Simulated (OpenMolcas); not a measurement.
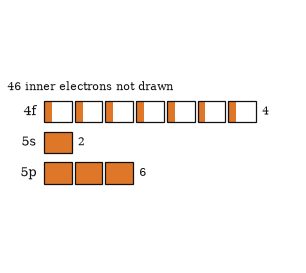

The outer shells of the leading configuration of the lowest level: a box for each of the 2l + 1 orbitals, shaded by the share of the shell that is filled, with the electron count at the right.

Multiconfigurational calculation for Pm³⁺ (part 1 of 2)

- system: Pm³⁺.
- method: state-averaged CASSCF, active space 4 electrons in the shell 4f, basis ANO-R1, X2C scalar Hamiltonian, spin-orbit coupling by RASSI with atomic mean-field integrals (OpenMolcas)

Summary:

```
                                 quantity                      value
                                  outcome                  converged
                             lowest level                    4f⁴ ⁵I₄
                      first excited level        4f⁴ ⁵I₅, 1,590 cm⁻¹
      energy of the lowest spin-free term       −10014.91199 hartree
    energy of the lowest spin-orbit level       −10014.93201 hartree
largest spread among components of a term                   0.0 cm⁻¹
                                 hardware  1 CPU thread, shared host
                                wall time                    4.4 min
```

Remarks:

Without dynamic correlation the splittings between terms come out too large, often by 20 to 50 %. Caveats: small basis contracted for the neutral atom, rough for a high charge; levels of higher terms that fall inside the range are not drawn; spin-free states above about 57,000 cm⁻¹ are left out of the spin-orbit step; only configurations of the active space are included.

Input:
```
&GATEWAY
Coord
1

Pm 0.0 0.0 0.0
Basis=ANO-R1
Group=XYZ
NoMove
AngMom=0.0 0.0 0.0
AMFI
&SEWARD
&RASSCF
FileOrb=start.orb
Symmetry=1
Spin=5
nActEl=4 0 0
Inactive=15 12
Ras2=0 7
CIRoot=35 35 1
SDav=35
CIMx=300
Iter=120 100
PrWF=0.3
OrbListing=Nothing
MaxOrb=0
Atom
>>> COPY $Project.JobIph JOB001
&RASSCF
FileOrb=start.orb
Symmetry=1
Spin=3
nActEl=4 0 0
Inactive=15 12
Ras2=0 7
CIRoot=210 210 1
SDav=210
CIMx=300
Iter=120 100
PrWF=0.3
OrbListing=Nothing
MaxOrb=0
Atom
>>> COPY $Project.JobIph JOB002
&RASSCF
FileOrb=start.orb
Symmetry=1
Spin=1
nActEl=4 0 0
Inactive=15 12
Ras2=0 7
CIRoot=196 196 1
SDav=196
CIMx=300
Iter=120 100
PrWF=0.3
OrbListing=Nothing
MaxOrb=0
Atom
>>> COPY $Project.JobIph JOB003
&RASSI
NrOfJobIphs=3 35 159 105
1 2 3 4 5 6 7 8 9 10 11 12 13 14 15 16 17 18 19 20 21 22 23 24 25 26 27
28 29 30 31 32 33 34 35
1 2 3 4 5 6 7 8 9 10 11 12 13 14 15 16 17 18 19 20 21 22 23 24 25 26 27
28 29 30 31 32 33 34 35 36 37 38 39 40 41 42 43 44 45 46 47 48 49 50 51
52 53 54 55 56 57 58 59 60 61 62 63 64 65 66 67 68 69 70 71 72 73 74 75
76 77 78 79 80 81 82 83 84 85 86 87 88 89 90 91 92 93 94 95 96 97 98 99
100 101 102 103 104 105 106 107 108 109 110 111 112 113 114 115 116 117
118 119 120 121 122 123 124 125 126 127 128 129 130 131 132 133 134 135
136 137 138 139 140 141 142 143 144 145 146 147 148 149 150 151 152 153
154 155 156 157 158 159
1 2 3 4 5 6 7 8 9 10 11 12 13 14 15 16 17 18 19 20 21 22 23 24 25 26 27
28 29 30 31 32 33 34 35 36 37 38 39 40 41 42 43 44 45 46 47 48 49 50 51
52 53 54 55 56 57 58 59 60 61 62 63 64 65 66 67 68 69 70 71 72 73 74 75
76 77 78 79 80 81 82 83 84 85 86 87 88 89 90 91 92 93 94 95 96 97 98 99
100 101 102 103 104 105
IphNames
JOB001
JOB002
JOB003
EJob
SpinOrbit
DIPRint=1.0
SOCoupling=1000.0
Subsets=2
Property=9
'ANGMOM' 1 'ANGMOM' 2 'ANGMOM' 3 'MLTPL  1' 1 'MLTPL  1' 2 'MLTPL  1' 3
'AMFI' 1 'AMFI' 2 'AMFI' 3
SOProperty=3
'ANGMOM' 1 'ANGMOM' 2 'ANGMOM' 3
```

The file start.orb holds starting orbitals from an earlier step. A driver script formed the levels outside the program, from RASSI's spin-orbit matrix and the active-space energies, averaged over the components of each term or state.

Output (extracts):
```
--- SEWARD ---
Basis set label: PM.ANO-R...7S5P3D2F.

      Electronic valence basis set:
      ------------------
      Associated Effective Charge  61.000000 au
      Associated Actual Charge     61.000000 au
      Nuclear Model: Finite nucleus - Gaussian distribution
        Gaussian exponent, Xi/bohr**(-2):  1.70600E+08

      Shell  nPrim  nBasis  Cartesian Spherical Contaminant
         s      25       7        X
         p      19       5        X
         d      12       3                 X
         f      10       2                 X
                  Relativistic X2C integrals
                  Atomic mean-field integrals
--- RASSCF ---
Wave function specifications:
      -----------------------------

      Number of closed shell electrons          54
      Number of electrons in active shells       4
      Max number of holes in RAS1 space          0
      Max nr of electrons in RAS3 space          0
      Number of inactive orbitals               27
      Number of active orbitals                  7
      Number of secondary orbitals              17
      Spin quantum number                      2.0
      State symmetry                             1
Orbital specifications:
      -----------------------

      Symmetry species                           1   2
                                                ag  au
      Frozen orbitals                            0   0
      Inactive orbitals                         15  12
      Active orbitals                            0   7
      RAS1 orbitals                              0   0
      RAS2 orbitals                              0   7
      RAS3 orbitals                              0   0
      Secondary orbitals                         7  10
      Deleted orbitals                           0   0
      Number of basis functions                 22  29
      Number of CSFs                            35
      Number of root(s) required                35
      Iter CI   SX   CI       RASSCF       Energy    max ROT     max BLB   max BLB  Level Ln srch  Step   QN
          iter iter root      energy       change     param      element    value   shift minimum  type update
 Nr of preliminary CI iterations:   1
      Total energies have been shifted. Add               -10000.00 au
        1   1    8    0   -14.75299220    0.00E+00  -8.84E-02   10  20 2  2.29E-01*  0.00   0.00    SX    NO
        2   1    8    0   -14.82592513   -7.29E-02*  6.37E-02   11  19 1 -8.17E-02*  0.00   0.00    SX    NO
        3   1    7    0   -14.83507108   -9.15E-03* -4.00E-02   11  19 1  4.62E-02*  0.00   0.00    SX    NO
        4   1    7    0   -14.83961336   -4.54E-03*  2.58E-02   11  19 1 -3.11E-02*  0.00   0.00    SX    NO
        5   1    7    0   -14.84116648   -1.55E-03* -9.82E-03   10  18 1  2.00E-02*  0.00   0.60    LS   YES
        6   1    5    0   -14.84246229   -1.30E-03* -6.81E-04   13  23 2  8.48E-04*  0.00   1.06    QN   YES
        7   1    4    0   -14.84246640   -4.10E-06*  1.25E-05   11  19 1 -5.90E-05   0.00   1.00    QN   YES
        8   1    3    0   -14.84246640   -4.16E-09   1.77E-06   15  17 1  6.02E-06   0.00   1.11    QN   YES
      Convergence after  8 iterations
        9   1    3    0   -14.84246640   -6.18E-11   1.77E-06   15  16 1 -3.24E-07   0.00   1.11    QN   YES
      Natural orbitals and occupation numbers for root  1
      sym 2:   0.783689   0.122446   0.726777   0.229002   0.942554   0.295224   0.900308
      Natural orbitals and occupation numbers for root  2
      sym 2:   0.845319   0.671676   0.181287   0.936355   0.749125   0.244269   0.371969
      Natural orbitals and occupation numbers for root  3
      sym 2:   0.898368   0.327628   0.344203   0.701658   0.883731   0.169810   0.674601
::    RASSCF root number  1 Total energy: -10014.91199431
::    RASSCF root number  2 Total energy: -10014.91199431
::    RASSCF root number  3 Total energy: -10014.91199431
::    RASSCF root number  4 Total energy: -10014.91199431
::    RASSCF root number  5 Total energy: -10014.91199431
::    RASSCF root number  6 Total energy: -10014.91199431
::    RASSCF root number  7 Total energy: -10014.91199431
::    RASSCF root number  8 Total energy: -10014.91199431
::    RASSCF root number  9 Total energy: -10014.91199431
::    RASSCF root number 10 Total energy: -10014.91199431
::    RASSCF root number 11 Total energy: -10014.91199431
::    RASSCF root number 12 Total energy: -10014.91199431
::    RASSCF root number 13 Total energy: -10014.91199431
::    RASSCF root number 14 Total energy: -10014.84246640
::    RASSCF root number 15 Total energy: -10014.84246640
::    RASSCF root number 16 Total energy: -10014.84246640
::    RASSCF root number 17 Total energy: -10014.84246640
::    RASSCF root number 18 Total energy: -10014.84246640
::    RASSCF root number 19 Total energy: -10014.84246640
::    RASSCF root number 20 Total energy: -10014.84246640
::    RASSCF root number 21 Total energy: -10014.84246640
::    RASSCF root number 22 Total energy: -10014.80273617
::    RASSCF root number 23 Total energy: -10014.80273617
::    RASSCF root number 24 Total energy: -10014.80273617
::    RASSCF root number 25 Total energy: -10014.80273617
::    RASSCF root number 26 Total energy: -10014.80273617
::    RASSCF root number 27 Total energy: -10014.80273617
::    RASSCF root number 28 Total energy: -10014.80273617
::    RASSCF root number 29 Total energy: -10014.80273617
::    RASSCF root number 30 Total energy: -10014.80273617
--- RASSCF ---
Wave function specifications:
      -----------------------------

      Number of closed shell electrons          54
      Number of electrons in active shells       4
      Max number of holes in RAS1 space          0
      Max nr of electrons in RAS3 space          0
      Number of inactive orbitals               27
      Number of active orbitals                  7
      Number of secondary orbitals              17
      Spin quantum number                      1.0
      State symmetry                             1
Orbital specifications:
      -----------------------

      Symmetry species                           1   2
                                                ag  au
      Frozen orbitals                            0   0
      Inactive orbitals                         15  12
      Active orbitals                            0   7
      RAS1 orbitals                              0   0
      RAS2 orbitals                              0   7
      RAS3 orbitals                              0   0
      Secondary orbitals                         7  10
      Deleted orbitals                           0   0
      Number of basis functions                 22  29
      Number of CSFs                           210
      Number of root(s) required               210
      Iter CI   SX   CI       RASSCF       Energy    max ROT     max BLB   max BLB  Level Ln srch  Step   QN
          iter iter root      energy       change     param      element    value   shift minimum  type update
 Nr of preliminary CI iterations:   1
      Total energies have been shifted. Add               -10000.00 au
        1   1    2    0   -14.70219593    0.00E+00  -1.31E-02   15  25 2 -1.07E-02*  0.00   0.00    SX    NO
        2   1    4    0   -14.70276103   -5.65E-04* -6.58E-03   14  21 1  9.59E-03*  0.00   0.00    SX    NO
        3   1    4    0   -14.70290243   -1.41E-04* -4.52E-03   14  21 1 -5.66E-03*  0.00   0.00    SX    NO
        4   1    4    0   -14.70296022   -5.78E-05* -2.95E-03   14  21 1  3.75E-03*  0.00   0.00    SX    NO
        5   1    4    0   -14.70298569   -2.55E-05*  1.17E-03   14  21 1 -2.46E-03*  0.00   0.60    QN   YES
        6   1    3    0   -14.70300481   -1.91E-05*  4.45E-06   14  21 1 -1.39E-05   0.00   1.00    QN   YES
        7   1    2    0   -14.70300481   -4.00E-10   6.16E-08   14  21 1 -2.66E-07   0.00   1.00    QN   YES
      Convergence after  7 iterations
        8   1    2    0   -14.70300481    1.46E-11   6.16E-08   15  16 1 -2.53E-08   0.00   1.00    QN   YES
      Natural orbitals and occupation numbers for root  1
      sym 2:   0.586013   0.592923   0.596538   0.533814   0.564266   0.580022   0.546425
      Natural orbitals and occupation numbers for root  2
      sym 2:   0.546154   0.572855   0.589092   0.530887   0.604845   0.562513   0.593655
      Natural orbitals and occupation numbers for root  3
      sym 2:   0.576098   0.586498   0.535680   0.592196   0.598635   0.545348   0.565544
::    RASSCF root number  1 Total energy: -10014.82838396
::    RASSCF root number  2 Total energy: -10014.82838396
::    RASSCF root number  3 Total energy: -10014.82838396
::    RASSCF root number  4 Total energy: -10014.82838396
::    RASSCF root number  5 Total energy: -10014.82838396
::    RASSCF root number  6 Total energy: -10014.82838396
::    RASSCF root number  7 Total energy: -10014.82838396
::    RASSCF root number  8 Total energy: -10014.82838396
::    RASSCF root number  9 Total energy: -10014.82838396
::    RASSCF root number 10 Total energy: -10014.82838396
::    RASSCF root number 11 Total energy: -10014.82838396
::    RASSCF root number 12 Total energy: -10014.82838396
::    RASSCF root number 13 Total energy: -10014.82838396
::    RASSCF root number 14 Total energy: -10014.82838396
::    RASSCF root number 15 Total energy: -10014.82838396
::    RASSCF root number 16 Total energy: -10014.80551752
::    RASSCF root number 17 Total energy: -10014.80551752
::    RASSCF root number 18 Total energy: -10014.80551752
::    RASSCF root number 19 Total energy: -10014.80551752
::    RASSCF root number 20 Total energy: -10014.80551752
::    RASSCF root number 21 Total energy: -10014.80551752
::    RASSCF root number 22 Total energy: -10014.80551752
::    RASSCF root number 23 Total energy: -10014.80551752
::    RASSCF root number 24 Total energy: -10014.80551752
::    RASSCF root number 25 Total energy: -10014.80551752
::    RASSCF root number 26 Total energy: -10014.80551752
::    RASSCF root number 27 Total energy: -10014.79687133
::    RASSCF root number 28 Total energy: -10014.79687133
::    RASSCF root number 29 Total energy: -10014.79687133
::    RASSCF root number 30 Total energy: -10014.79687133
--- RASSCF ---
Wave function specifications:
      -----------------------------

      Number of closed shell electrons          54
      Number of electrons in active shells       4
      Max number of holes in RAS1 space          0
      Max nr of electrons in RAS3 space          0
      Number of inactive orbitals               27
      Number of active orbitals                  7
      Number of secondary orbitals              17
      Spin quantum number                      0.0
      State symmetry                             1
Orbital specifications:
      -----------------------

      Symmetry species                           1   2
                                                ag  au
      Frozen orbitals                            0   0
      Inactive orbitals                         15  12
      Active orbitals                            0   7
      RAS1 orbitals                              0   0
      RAS2 orbitals                              0   7
      RAS3 orbitals                              0   0
      Secondary orbitals                         7  10
      Deleted orbitals                           0   0
      Number of basis functions                 22  29
      Number of CSFs                           196
      Number of root(s) required               196
      Iter CI   SX   CI       RASSCF       Energy    max ROT     max BLB   max BLB  Level Ln srch  Step   QN
          iter iter root      energy       change     param      element    value   shift minimum  type update
 Nr of preliminary CI iterations:   1
      Total energies have been shifted. Add               -10000.00 au
        1   1    2    0   -14.63367912    0.00E+00   6.30E-03   15  25 2 -5.20E-03*  0.00   0.00    SX    NO
        2   1    4    0   -14.63382186   -1.43E-04* -3.14E-03   14  19 1 -4.41E-03*  0.00   0.00    SX    NO
        3   1    4    0   -14.63385664   -3.48E-05*  2.17E-03   14  19 1  2.59E-03*  0.00   0.00    SX    NO
        4   1    4    0   -14.63387105   -1.44E-05*  1.41E-03   14  19 1 -1.72E-03*  0.00   0.00    SX    NO
        5   1    4    0   -14.63387732   -6.27E-06* -5.58E-04   14  19 1  1.13E-03*  0.00   0.60    QN   YES
        6   1    2    0   -14.63388203   -4.72E-06*  1.18E-06   14  19 1  3.20E-06   0.00   1.00    QN   YES
        7   1    2    0   -14.63388203   -1.82E-11   9.60E-09   14  19 1  6.61E-08   0.00   1.01    QN   YES
      Convergence after  7 iterations
        8   1    2    0   -14.63388203   -1.09E-11   9.60E-09   14  19 1  4.87E-09   0.00   1.01    QN   YES
      Natural orbitals and occupation numbers for root  1
      sym 2:   0.630696   0.816736   0.471470   0.791212   0.280091   0.337077   0.672717
      Natural orbitals and occupation numbers for root  2
      sym 2:   0.313357   0.303457   0.824601   0.769022   0.606323   0.686220   0.497020
      Natural orbitals and occupation numbers for root  3
      sym 2:   0.692873   0.309221   0.481090   0.388072   0.792173   0.570149   0.766422
::    RASSCF root number  1 Total energy: -10014.77762753
::    RASSCF root number  2 Total energy: -10014.77762753
::    RASSCF root number  3 Total energy: -10014.77762753
::    RASSCF root number  4 Total energy: -10014.77762753
::    RASSCF root number  5 Total energy: -10014.77762753
::    RASSCF root number  6 Total energy: -10014.77762753
::    RASSCF root number  7 Total energy: -10014.77762753
::    RASSCF root number  8 Total energy: -10014.77762753
::    RASSCF root number  9 Total energy: -10014.77762753
::    RASSCF root number 10 Total energy: -10014.77762753
::    RASSCF root number 11 Total energy: -10014.77762753
::    RASSCF root number 12 Total energy: -10014.77762753
::    RASSCF root number 13 Total energy: -10014.77762753
::    RASSCF root number 14 Total energy: -10014.77762753
::    RASSCF root number 15 Total energy: -10014.77762753
::    RASSCF root number 16 Total energy: -10014.77762753
::    RASSCF root number 17 Total energy: -10014.77762753
::    RASSCF root number 18 Total energy: -10014.76276193
::    RASSCF root number 19 Total energy: -10014.76276193
::    RASSCF root number 20 Total energy: -10014.76276193
::    RASSCF root number 21 Total energy: -10014.76276193
::    RASSCF root number 22 Total energy: -10014.76276193
::    RASSCF root number 23 Total energy: -10014.75131598
::    RASSCF root number 24 Total energy: -10014.75131598
::    RASSCF root number 25 Total energy: -10014.75131598
::    RASSCF root number 26 Total energy: -10014.75131598
::    RASSCF root number 27 Total energy: -10014.75131598
::    RASSCF root number 28 Total energy: -10014.75131598
::    RASSCF root number 29 Total energy: -10014.75131598
::    RASSCF root number 30 Total energy: -10014.75131598
```

(Continued in part 2.)
